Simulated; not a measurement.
**BH3S (triplet): one geometry, many settings at distance B1–H4 along a hydrogen transfer = 1.194 Å**

What do other methods and options give for BH3S (triplet) at this geometry, and how long do they take?

Computed with an electronic-structure code, Gaussian basis. Level: the settings change from run to run.

12 further runs of the same task are left out: 7 for a known fault of the program, 5 that didn't finish.

**1. The system**

The geometry derives from fragments relaxed apart (PBE0/def2-TZVP) and kept rigid, so it is no stationary point. A hydrogen atom is moved between rigid fragments.

5 atoms, charge 0, spin multiplicity 3.

Atoms are counted from 1 here; the program's logs count them from 0.

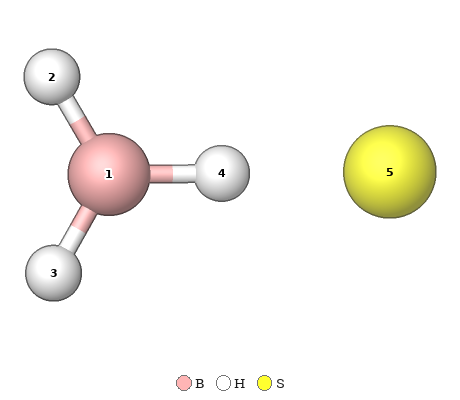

The geometry (boron pink, hydrogen white, sulfur yellow); atoms are numbered from 1 in the order of the file.

Geometry (Å):

```
B    -2.0790    0.0000    0.0000
H    -2.6757    1.0336    0.0000
H    -2.6757   -1.0336    0.0000
H    -0.8855    0.0000    0.0000
S     0.8970    0.0000    0.0000
```

**2. MP2 on UHF/6-31G***

The input, in.yaml:

```yaml
crystal:
  periodic: [false, false, false]
  atoms:
    - {symbol: B, position_ang: [-2.078994, 0.000000, 0.000000]}
    - {symbol: H, position_ang: [-2.675727, 1.033571, 0.000000]}
    - {symbol: H, position_ang: [-2.675727, -1.033571, 0.000000]}
    - {symbol: H, position_ang: [-0.885528, 0.000000, 0.000000]}
    - {symbol: S, position_ang: [0.897006, 0.000000, 0.000000]}
basis:
  gaussian: {orbitals: "6-31G*"}
magnetization: {spin_polarized: true, initial_magnetization: 2}
correlation: {method: mp2, electrons: outside_noble_gas}
scf: {lower_state_search: off}
output: {forces: true}
```

The run is started by

```
> dft run in.yaml --threads 1 --pin off --events-out ev --progress --plain --max-ram 2393MiB
```

Standard output (excerpt; [...] marks lines left out):

```text
Functional definition: HF
  name "HF"
  cite "Fock, Z. Phys. 61, 126 (1930) doi:10.1007/BF01340294"
  parent pbe
[...]
401 factors; integrals over basis functions are off by at most 6.5e-4 eV
[...]
mean field -11533.14358655 eV, -423.8352093601 hartree, gradient 8.9e-6 eV, S^2 2.011761; 0 other end points of the search recorded, 0 dependent functions left out
6 core orbitals not correlated: weight in the atoms' cores, before any rotation towards them, 1.000 or more for the frozen orbitals, at most 0.000 for the correlated occupied ones
reference -11533.14358655 eV, -423.8352093601 hartree; 7, 5 occupied and 27, 29 virtual orbitals, 401 factors
second order -4.34124733 eV of doubles, -0.00000000 eV of singles
[...]
Total energy: -11537.48483388 eV, -423.9947472570 hartree
Atom 0 at    -2.078994     0.000000     0.000000 Å, force    -1.071494    -0.000000     0.000000 eV/Å
Atom 1 at    -2.675727     1.033571     0.000000 Å, force     0.122989    -0.008549    -0.000000 eV/Å
Atom 2 at    -2.675727    -1.033571     0.000000 Å, force     0.122989     0.008549     0.000000 eV/Å
Atom 3 at    -0.885528     0.000000     0.000000 Å, force    -0.950433     0.000000    -0.000000 eV/Å
Atom 4 at     0.897006     0.000000     0.000000 Å, force     1.775949    -0.000000     0.000000 eV/Å
Dipole moment:    -0.223732     0.000000     0.000000 e Å
Checks for a lower state left out: starts, cluster_reference, orbital_swaps, neighbouring_geometries, increment
```

Run time: 0.54 s. Hardware: 1 thread of Intel Xeon Platinum 8488C, shared host.

From the report: ⟨S²⟩ of the determinant 2.012 (pure triplet: 2.00).

**3. CCSD/6-31++G****

Changes to in.yaml since step 2:

```diff
@@ -9,6 +9,6 @@
 basis:
-  gaussian: {orbitals: "6-31G*"}
+  gaussian: {orbitals: "6-31++G**"}
 magnetization: {spin_polarized: true, initial_magnetization: 2}
-correlation: {method: mp2, electrons: outside_noble_gas}
+hamiltonian: {xc: {name: r2SCAN}}
+correlation: {method: ccsd, electrons: valence}
 scf: {lower_state_search: off}
-output: {forces: true}
```

Same command.

Standard output (excerpt; [...] marks lines left out):

```text
Functional definition: r2SCAN
  name "r2SCAN"
  cite "Furness, Kaplan, Ning, Perdew & Sun, J. Phys. Chem. Lett. 11, 8208 (2020) doi:10.1021/acs.jpclett.0c02405"
  cite "Furness, Kaplan, Ning, Perdew & Sun, J. Phys. Chem. Lett. 11, 9248 (2020) doi:10.1021/acs.jpclett.0c03077"
  parent r2scan
[...]
531 factors; integrals over basis functions are off by at most 1.4e-3 eV
[...]
mean field -11554.77421349 eV, -424.6301202384 hartree, gradient 5.0e-6 eV, S^2 2.006612; 0 other end points of the search recorded, 0 dependent functions left out
6 core orbitals not correlated: weight in the atoms' cores, before any rotation towards them, 1.000 or more for the frozen orbitals, at most 0.000 for the correlated occupied ones
reference -11532.90359704 eV, -423.8263899084 hartree; 7, 5 occupied and 47, 49 virtual orbitals, 531 factors
second order -5.16531194 eV of doubles, -0.19830671 eV of singles
cycle   1  -6.02926838 eV  change   -6.6e-1 eV  update   5.8e-2
[...]
cycle  11  -6.28539772 eV  change   -3.4e-6 eV  update   5.8e-6
Total energy: -11539.18899476 eV, -424.0573740141 hartree
Checks for a lower state left out: stability, starts, cluster_reference, orbital_swaps, neighbouring_geometries, increment
```

Wall time 2.2 s (1 thread of Intel Xeon Platinum 8488C, shared host).

From the report: ⟨S²⟩ of the determinant 2.007 (pure triplet: 2.00); correlation -6.2854 eV; T1 0.024; largest double amplitude 0.03. The orbitals are Kohn-Sham ones, so correlation energy and T1 don't compare with those on Hartree-Fock orbitals.

**4. CCSD on UHF/def2-mTZVP**

Changes to in.yaml since step 3:

```diff
@@ -9,6 +9,5 @@
 basis:
-  gaussian: {orbitals: "6-31++G**"}
+  gaussian: {orbitals: def2-mTZVP, point_charges: [{charge: -1.00, position_ang: [4.235, 0.982, -0.109]}]}
 magnetization: {spin_polarized: true, initial_magnetization: 2}
-hamiltonian: {xc: {name: r2SCAN}}
-correlation: {method: ccsd, electrons: valence}
-scf: {lower_state_search: off}
+hamiltonian: {pseudopotentials: {relativity: scalar}}
+correlation: {method: ccsd, electrons: outside_noble_gas}
```

Launched as before.

Standard output (excerpt; [...] marks lines left out):

```text
Functional definition: HF
  name "HF"
  cite "Fock, Z. Phys. 61, 126 (1930) doi:10.1007/BF01340294"
  parent pbe
[...]
476 factors; integrals over basis functions are off by at most 1.0e-3 eV
[...]
mean field -11560.37631687 eV, -424.8359937403 hartree, gradient 2.1e-6 eV, S^2 2.012344; 13 other end points of the search recorded, 0 dependent functions left out
determinant -11560.37631687 eV, -424.8359937403 hartree, with singles and doubles -11565.97790296 eV, -425.0418482322 hartree
determinant -11560.31451466 eV, -424.8337225513 hartree, with singles and doubles -11565.91094293 eV, -425.0393874966 hartree
determinant -11559.17616741 eV, -424.7918890611 hartree, with singles and doubles -11564.79389427 eV, -424.9983367154 hartree
determinant -11557.13273028 eV, -424.7167941318 hartree, with singles and doubles -11563.28811510 eV, -424.9430003518 hartree
determinant -11557.12077259 eV, -424.7163546948 hartree, with singles and doubles -11563.27481209 eV, -424.9425114751 hartree
determinant -11560.37631687 eV, -424.8359937403 hartree, with singles and doubles -11565.98475909 eV, -425.0421001906 hartree
determinant -11560.31451466 eV, -424.8337225513 hartree, with singles and doubles -11565.91521191 eV, -425.0395443789 hartree
6 core orbitals not correlated: weight in the atoms' cores, before any rotation towards them, 1.000 or more for the frozen orbitals, at most 0.000 for the correlated occupied ones
reference -11560.37631687 eV, -424.8359937403 hartree; 7, 5 occupied and 37, 39 virtual orbitals, 476 factors
second order -4.60565932 eV of doubles, -0.00000000 eV of singles
cycle   1  -5.60844216 eV  change    6.5e-8 eV  update   5.5e-6
Total energy: -11565.98475903 eV, -425.0421001882 hartree
Relativity: scalar
```

Wall time 6.5 s (1 thread of Intel Xeon Platinum 8488C, shared host).

From the report: ⟨S²⟩ of the determinant 2.012 (pure triplet: 2.00); correlation -5.6084 eV; T1 0.013; largest double amplitude 0.04.

**5. HF/STO-3G**

Changes to in.yaml since step 4:

```diff
@@ -9,5 +9,6 @@
 basis:
-  gaussian: {orbitals: def2-mTZVP, point_charges: [{charge: -1.00, position_ang: [4.235, 0.982, -0.109]}]}
+  gaussian: {orbitals: STO-3G}
 magnetization: {spin_polarized: true, initial_magnetization: 2}
-hamiltonian: {pseudopotentials: {relativity: scalar}}
-correlation: {method: ccsd, electrons: outside_noble_gas}
+hamiltonian: {xc: hf}
+scf: {lower_state_search: light}
+output: {orbitals: {seedname: orbitals}}
```

Same command.

Standard output:

```text
Functional definition: HF
  name "HF"
  cite "Fock, Z. Phys. 61, 126 (1930) doi:10.1007/BF01340294"
  parent pbe
  exchange = exact_x
  correlation = 0
195 factors; integrals over basis functions are off by at most 3.2e-5 eV
mean field evaluation 1: about -11404.4639 eV, gradient 1.1e1 eV
mean field evaluation 2: about -11404.4865 eV, gradient 1.1e1 eV
mean field evaluation 4: about -11406.1740 eV, gradient 9.5e-1 eV
mean field evaluation 8: about -11406.1896 eV, gradient 1.6e-2 eV
mean field evaluation 16: about -11406.1781 eV, gradient 3.1e-2 eV
mean field evaluation 32: about -11405.9226 eV, gradient 6.1e-1 eV
mean field evaluation 64: about -11406.1666 eV, gradient 9.8e-7 eV
mean field -11406.18962067 eV, -419.1697371666 hartree, gradient 7.1e-6 eV, S^2 2.003304; 4 other end points of the search recorded, 0 dependent functions left out
reference -11406.18962067 eV, -419.1697371666 hartree; 13, 11 occupied and 4, 6 virtual orbitals, 195 factors
Total energy: -11406.18962067 eV, -419.1697371666 hartree
```

It took 0.18 s on 1 thread of Intel Xeon Platinum 8488C, shared host.

From the report: ⟨S²⟩ of the determinant 2.003 (pure triplet: 2.00).

**6. CCSD on ROHF/cc-pVDZ**

Changes to in.yaml since step 5:

```diff
@@ -9,6 +9,5 @@
 basis:
-  gaussian: {orbitals: STO-3G}
-magnetization: {spin_polarized: true, initial_magnetization: 2}
-hamiltonian: {xc: hf}
-scf: {lower_state_search: light}
-output: {orbitals: {seedname: orbitals}}
+  gaussian: {orbitals: cc-pVDZ, point_charges: [{charge: -1.00, position_ang: [4.968, -0.317, 0.203]}]}
+magnetization: {spin_polarized: false, initial_magnetization: 2}
+correlation: {method: ccsd, electrons: valence}
+accuracy: high
```

Same command.

Standard output (excerpt; [...] marks lines left out):

```text
Functional definition: HF
  name "HF"
  cite "Fock, Z. Phys. 61, 126 (1930) doi:10.1007/BF01340294"
  parent pbe
[...]
982 factors; integrals over basis functions are off by at most 3.7e-9 eV
[...]
mean field -11533.59695823 eV, -423.8518704623 hartree, gradient 2.9e-8 eV, S^2 2.000000; 11 other end points of the search recorded, 0 dependent functions left out
[...]
determinant -11533.59695823 eV, -423.8518704623 hartree, with singles and doubles -11539.94729702 eV, -424.0852411083 hartree
determinant -11533.55819105 eV, -423.8504457944 hartree, with singles and doubles -11539.89921334 eV, -424.0834740656 hartree
determinant -11532.50548272 eV, -423.8117594769 hartree, with singles and doubles -11538.84574256 eV, -424.0447597285 hartree
determinant -11533.59695823 eV, -423.8518704623 hartree, with singles and doubles -11539.94756914 eV, -424.0852511083 hartree
determinant -11533.55819105 eV, -423.8504457944 hartree, with singles and doubles -11539.89924223 eV, -424.0834751273 hartree
6 core orbitals not correlated: weight in the atoms' cores, before any rotation towards them, 1.000 or more for the frozen orbitals, at most 0.000 for the correlated occupied ones
reference -11533.59695823 eV, -423.8518704623 hartree; 7, 5 occupied and 34, 36 virtual orbitals, 982 factors
second order -5.13866093 eV of doubles, -0.09037144 eV of singles
cycle   1  -6.35060693 eV  change    4.0e-6 eV  update   3.5e-6
[...]
cycle  24  -6.35060355 eV  change  -4.7e-11 eV  update   1.4e-9
Total energy: -11539.94756178 eV, -424.0852508381 hartree
```

Wall time 9.5 s (1 thread of Intel Xeon Platinum 8488C, shared host).

From the report: correlation -6.3506 eV; T1 0.017; largest double amplitude 0.04.

**7. NEVPT2(2,10)/cc-pVDZ**

Changes to in.yaml since step 6:

```diff
@@ -9,5 +9,5 @@
 basis:
-  gaussian: {orbitals: cc-pVDZ, point_charges: [{charge: -1.00, position_ang: [4.968, -0.317, 0.203]}]}
+  gaussian: {orbitals: cc-pVDZ}
 magnetization: {spin_polarized: false, initial_magnetization: 2}
-correlation: {method: ccsd, electrons: valence}
-accuracy: high
+correlation: {method: sc_nevpt2, electrons: valence, active_space: {window: {electrons: 2, orbitals: 10}}}
+output: {forces: true}
```

Same command.

Standard output (excerpt; [...] marks lines left out):

```text
Functional definition: HF
  name "HF"
  cite "Fock, Z. Phys. 61, 126 (1930) doi:10.1007/BF01340294"
  parent pbe
[...]
454 factors; integrals over basis functions are off by at most 1.8e-3 eV
[...]
mean field -11533.59137527 eV, -423.8516652921 hartree, gradient 2.8e-6 eV, S^2 2.000000; 12 other end points of the search recorded, 0 dependent functions left out
reference -11533.59137527 eV, -423.8516652921 hartree; 13, 11 occupied and 34, 36 virtual orbitals, 454 factors
state -11533.78150956 eV, -423.8586525985 hartree
state -11533.78150956 eV, -423.8586525985 hartree; corrected -11538.74472292 eV, -424.0410473252 hartree
state -11533.78100409 eV, -423.8586340229 hartree
state -11533.78100409 eV, -423.8586340229 hartree; corrected -11538.74117326 eV, -424.0409168777 hartree
state -11533.78150956 eV, -423.8586525985 hartree; corrected -11538.74472292 eV, -424.0410473252 hartree
the orbitals are reached from a further start. From the first start the search ends at -11533.78100409 eV, -423.8586340229 hartree
WARN: 2 active orbitals are nearly empty or full. The corrections depend on them more than the energy does, and are more stable in an active space without them
[...]
Total energy: -11538.74472292 eV, -424.0410473252 hartree
Atom 0 at    -2.078994     0.000000     0.000000 Å, force    -1.007638    -0.000000     0.000000 eV/Å
Atom 1 at    -2.675727     1.033571     0.000000 Å, force    -0.008680     0.244226     0.000000 eV/Å
Atom 2 at    -2.675727    -1.033571     0.000000 Å, force    -0.008680    -0.244226    -0.000000 eV/Å
Atom 3 at    -0.885528     0.000000     0.000000 Å, force    -0.607963     0.000000    -0.000000 eV/Å
Atom 4 at     0.897006     0.000000     0.000000 Å, force     1.632962     0.000000     0.000000 eV/Å
Dipole moment:    -0.177359    -0.000000     0.000000 e Å
```

It took 12 s on 1 thread of Intel Xeon Platinum 8488C, shared host.

From the report: 34 determinants; active occupations 1.00, 1.00, 0.00, 0.00, 0.00, 0.00, 0.00, 0.00, 0.00, 0.00. The report marks this result as in doubt.

**8. BCCD on ROHF/cc-pVDZ**

Changes to in.yaml since step 7:

```diff
@@ -11,3 +11,3 @@
 magnetization: {spin_polarized: false, initial_magnetization: 2}
-correlation: {method: sc_nevpt2, electrons: valence, active_space: {window: {electrons: 2, orbitals: 10}}}
+correlation: {method: bccd, electrons: outside_noble_gas}
 output: {forces: true}
```

Launched as before.

Standard output (excerpt; [...] marks lines left out):

```text
Functional definition: HF
  name "HF"
  cite "Fock, Z. Phys. 61, 126 (1930) doi:10.1007/BF01340294"
  parent pbe
[...]
454 factors; integrals over basis functions are off by at most 1.8e-3 eV
[...]
mean field -11533.59137527 eV, -423.8516652921 hartree, gradient 2.8e-6 eV, S^2 2.000000; 13 other end points of the search recorded, 0 dependent functions left out
[...]
determinant -11533.59137527 eV, -423.8516652921 hartree, with singles and doubles -11539.94223458 eV, -424.0850550671 hartree
determinant -11533.55323780 eV, -423.8502637660 hartree, with singles and doubles -11539.89934724 eV, -424.0834789865 hartree
determinant -11532.58198882 eV, -423.8145710241 hartree, with singles and doubles -11538.90325962 eV, -424.0468734416 hartree
determinant -11533.59137527 eV, -423.8516652921 hartree, with singles and doubles -11539.94231096 eV, -424.0850578740 hartree
[...]
reference -11533.59137527 eV, -423.8516652921 hartree; 7, 5 occupied and 34, 36 virtual orbitals, 454 factors
second order -5.14359771 eV of doubles, -0.09260373 eV of singles
cycle   1  -6.35133304 eV  change   -4.0e-4 eV  update   3.0e-3
[...]
cycle  15  -6.34905206 eV  change    1.3e-8 eV  update   1.7e-8
[...]
Total energy: -11539.94042733 eV, -424.0849886518 hartree
Atom 0 at    -2.078994     0.000000     0.000000 Å, force    -1.029263    -0.000000    -0.000000 eV/Å
Atom 1 at    -2.675727     1.033571     0.000000 Å, force    -0.093555     0.340046    -0.000000 eV/Å
Atom 2 at    -2.675727    -1.033571     0.000000 Å, force    -0.093555    -0.340046    -0.000000 eV/Å
Atom 3 at    -0.885528     0.000000     0.000000 Å, force    -0.374677    -0.000000     0.000000 eV/Å
Atom 4 at     0.897006     0.000000     0.000000 Å, force     1.591050    -0.000000     0.000000 eV/Å
Dipole moment:    -0.179924     0.000000     0.000000 e Å
```

Wall time 14 s (1 thread of Intel Xeon Platinum 8488C, shared host).

From the report: correlation -6.3491 eV; largest double amplitude 0.04.

**9. The runs in one table**

Where basis and cores are those of an earlier UCCSDT(Q)/cc-pVDZ run (-11540.0778 eV), and the state is the same kind, the miss against it is given. † marks a result that the program doubts.

```tsv
level	correlated	functions	energy (eV)	from UCCSDT(Q) (meV)	time
MP2 on UHF/6-31G*	outside noble gas	40	-11537.4848		0.54 s
CCSD/6-31++G** (on r2SCAN orbitals)	valence	60	-11539.1890		2.2 s
CCSD on UHF/def2-mTZVP (beside a point charge, relativity set)	outside noble gas	50	-11565.9848		6.5 s
HF/STO-3G		17	-11406.1896		0.18 s
CCSD on ROHF/cc-pVDZ (beside a point charge)	valence	47	-11539.9476		9.5 s
NEVPT2(2,10)/cc-pVDZ †	valence	47	-11538.7447		12 s
BCCD on ROHF/cc-pVDZ	outside noble gas	47	-11539.9404	137.3	14 s
```

**10. Results**

| quantity | value |
| --- | --- |
| runs | 7 |
| quickest | HF/STO-3G, 0.18 s |
| slowest | BCCD on ROHF/cc-pVDZ, 14 s |

In words: Total energies in different bases, with other cores or another treatment of relativity can't be set against each other. BCCD on ROHF/cc-pVDZ took 81 times as long as HF/STO-3G; the jobs differ in more than the method.
